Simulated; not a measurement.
# Formation energy and levels of the substitutional impurity C_O in SiO2 (P3_121), part 2 of 2

Charge states of C_O in SiO2 (P3_121), set against the band edges. Model: a cell of 72 host atoms with 1 O taken out and 1 C put in.

Place-levels on r2SCAN runs: charge-transition levels and formation energies with image-charge correction and potential alignment at the atomic sites; PAW set soft_1.

So far: The structure; The runs of each charge state; place-levels, r2SCAN.

**3. place-levels, r2SCAN (continued)**

Levels between the charges placed, in eV above the valence top:

|  | gap (eV) | (+1/0) | (0/−1) | (−1/−2) |
| --- | --- | --- | --- | --- |
| r2SCAN | 6.60 | 0.66 | 4.21 | 5.96 |

Corrections by state:

| charge | moment (μB) | image terms and alignment (eV) | band filling (eV) | ε used | over the lowest of its charge, as the program ranks them, band filling apart (eV) |
| --- | --- | --- | --- | --- | --- |
| +1 | 1.0 | 0.422 | - | principal values (4.64, 4.64, 4.86) | 0.000 |
| 0 | 2.0 | 0.000 | - | - | 0.000 |
| −1 | 1.0 | 0.388 | - | principal values (4.64, 4.64, 4.86) | 0.000 |
| −2 | 0.0 | 1.543 | - | principal values (4.64, 4.64, 4.86) | 0.000 |
| +1 | 3.0 | 0.396 | - | principal values (4.64, 4.64, 4.86) | 0.840 |
| 0 | 0.0 | 0.000 | - | - | 1.237 |

The charged structures listed were also run neutral, and place-levels reads from each pair, by the potential or the spins, how wide the charge is by which they differ; that can be the carrier of either run.

| charge | rms radius (Å) | spread where it is widest against the cell (Å) | wide from (Å) | reading |
| --- | --- | --- | --- | --- |
| +1 | 1.5 | 1.16 | 1.48 | narrow |
| −1 | 1.5 | 1.05 | 1.48 | narrow |
| −2 | 1.9 | 1.22 | 1.48 | narrow |

The neutral runs of these pairs need not share the spin of the lowest neutral state, and very wide values only mean spread over the cell.

From the program's caveats on the states, each cut to its opening words:

- charge +1 (1 μB): its displacements don't fall off away from the defect: farther atoms stand 0.031 Å off the host's places
- charge +1 (1 μB), 0 (2 μB), −1 (1 μB), +1 (3 μB): flagged: stability check not made
- charge 0 (2 μB): its displacements don't fall off away from the defect: farther atoms stand 0.027 Å off the host's places
- charge −1 (1 μB): its displacements don't fall off away from the defect: farther atoms stand 0.028 Å off the host's places
- charge −2: it parts from the run that its charge is read beside by 2 carriers, of which the mean alone is read, by its potential at epsilon [2.49, 2.49, 2.52], taken for [...]
- charge −2: its displacements don't fall off away from the defect: farther atoms stand 0.065 Å off the host's places
- charge +1 (3 μB): it parts from the run at its places by a charge that spreads by about 1.7 Å along one vector (1.5 Å or more is wide), by its potential at epsilon [2.49, 2.49, [...]
- charge +1 (3 μB): its displacements don't fall off away from the defect: farther atoms stand 0.02 Å off the host's places
- charge +1 (3 μB): its moments are held at its close (magnetization.spin_locking), by a field of 0.020 eV a Bohr magneton, and its energy and levels are of the state that this [...]
- charge 0: its displacements don't fall off away from the defect: farther atoms stand 0.033 Å off the host's places

Chemical potentials of the elements' reference phases, run alike. Formation energy by charge state (elemental references; gap 6.60 eV):

| charge | at valence top (eV) | at conduction bottom (eV) | correction included (eV) |
| --- | --- | --- | --- |
| +1 | 7.44 | 14.04 | 0.42 |
| 0 | 8.09 | 8.09 | 0.00 |
| −1 | 12.30 | 5.70 | 0.39 |
| −2 | 18.26 | 5.05 | 1.54 |

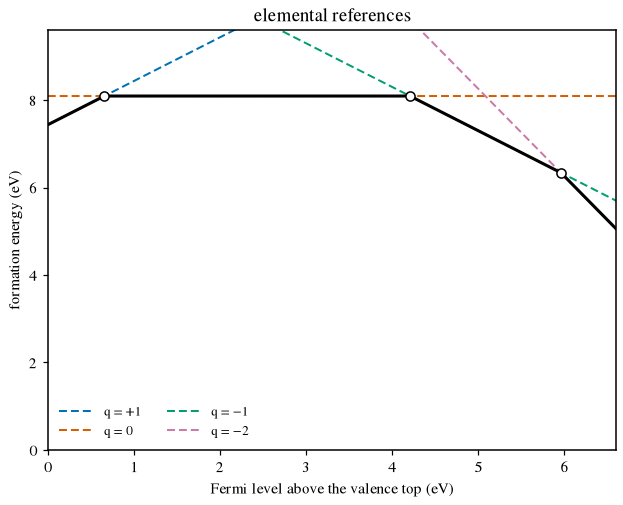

Formation energy against Fermi level; the thick line follows the lowest charge state and circles mark the transition levels.

Charge transition levels, in eV, zero at the valence-band top of the host:

|  | conduction bottom | valence top |
| --- | --- | --- |
| C_O | 6.60 | 0.00 |

|  | level | energy (eV) |
| --- | --- | --- |
| C_O | (+1/0) | 0.66 |
| C_O | (0/−1) | 4.21 |
| C_O | (−1/−2) | 5.96 |

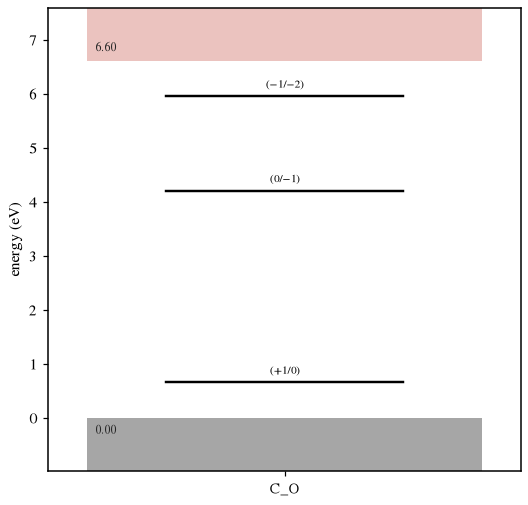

Charge transition levels. Shaded: valence and conduction bands.

**4. The same at the relaxations' own k-points**

The relaxations' own energies give the levels at their sampling, for comparison.

The input, levels.relax_mesh.yaml:

```yaml
host:
  run: host.relax.run
states: [qm2.relax.run, qm1_M1.relax.run, q0.relax.run, q0_M2.relax.run, qp1_M1.relax.run, qp1_M3.relax.run]
chemical_potentials:
  O:
    energy: -565.989614
    dataset: <sha256 of the dataset>
  C:
    energy: -251.553391
    dataset: "<sha256 of the dataset>"
```

Command:

```
$ dft place-levels levels.relax_mesh.yaml -- --threads 4 --pin off --max-ram 15073MiB
```

What it wrote:

```text
(+1/0) 0.657 eV above the valence edge, 5.945 eV under the conduction edge
(0/-1) 4.205 eV above the valence edge, 2.396 eV under the conduction edge
(-1/-2) 5.955 eV above the valence edge, 0.646 eV under the conduction edge
formation energy of charge +1: +7.436 eV with the Fermi level at the valence edge
formation energy of charge 0: +8.093 eV with the Fermi level at the valence edge
formation energy of charge -1: +12.298 eV with the Fermi level at the valence edge
formation energy of charge -2: +18.254 eV with the Fermi level at the valence edge
  edges by r2scan, gap 6.602 eV; the host is sampled to repeats of 14.64 Å
[... the lines on each state left out ...]
```

It took 0.2 s on 4 threads of Arm Neoverse V1, shared host.

Levels between neighbouring charges, in eV above the valence top:

|  | gap (eV) | (+1/0) | (0/−1) | (−1/−2) |
| --- | --- | --- | --- | --- |
| one point at (¼, ¼, ¼) | 6.60 | 0.66 | 4.21 | 5.96 |
| a 2×2×2 shifted mesh | 6.60 | 0.66 | 4.21 | 5.96 |

Going from one point at (¼, ¼, ¼) to a 2×2×2 shifted mesh moves the levels that carry no band-filling term by up to 0.00 eV and formation energies against the elements by up to 0.00 eV.

**5. Summary of results**

- gap of the host: 6.60 eV (r2SCAN)
- level (plus 1/0): 0.66 eV above the valence top
- level (0/minus 1): 4.21 eV above the valence top
- level (minus 1/minus 2): 5.96 eV above the valence top
- lowest of the charges placed, just above the valence top (0.02 eV): +1
- lowest of the charges placed, just below the conduction bottom (0.02 eV): −2
- lowest formation energy at mid-gap of the charges run, elemental references: 8.09 eV

What this shows: Of the charges placed (−2, −1, 0 and +1), the lowest changes at 0.66 eV (+1/0), 4.21 eV (0/−1) and 5.96 eV (−1/−2) above the valence top, in a gap of 6.60 eV. (−1/−2) lies nearer to a band edge than the share of the finite-size correction in it (1.15 eV), and that correction holds for a localised charge alone. Charges above +1 and below −2 were not placed, so these runs say nothing of levels that involve them. States placed: +1 at 1 μB and 3 μB; 0 at 2 μB and 0 μB; −1 at 1 μB; −2 at 0 μB. Other spin states or structures, where not listed, weren't placed. Corrections reach 1.5 eV, so the cell is small for these charges and their levels are rough. C is taken at its element; compounds, which aren't counted here, bound the chemical potentials and would shift these formation energies. Going from one point at (¼, ¼, ¼) to a 2×2×2 shifted mesh moves the levels that carry no band-filling term by up to 0.00 eV and formation energies against the elements by up to 0.00 eV. Limits: r2SCAN makes the gap too small and tends to spread out bound carriers; where a gas molecule sets a chemical potential or the host's formation energy, its binding is uncorrected.

[Logs are printed without paths, hosts, clocks, repeated set-up lines and the standing remarks that a program may print on its own settings, such as how far it seeks lower states.]

[Hosts, paths, dates, database ids (printed as entryN), source tags and the programs' standing remarks are cut or masked in the printed files.]

[Where a table of states has a column of steps, it counts the stored structures, which are thinned; the runs took as many ionic steps or more.]

[A defect's name tells the site on which it was built; relaxed atoms can leave that site.]

[For some hosts the program warned that the k-mesh of the response run may be too coarse for force constants and the static dielectric constant; such warnings are not shown here.]
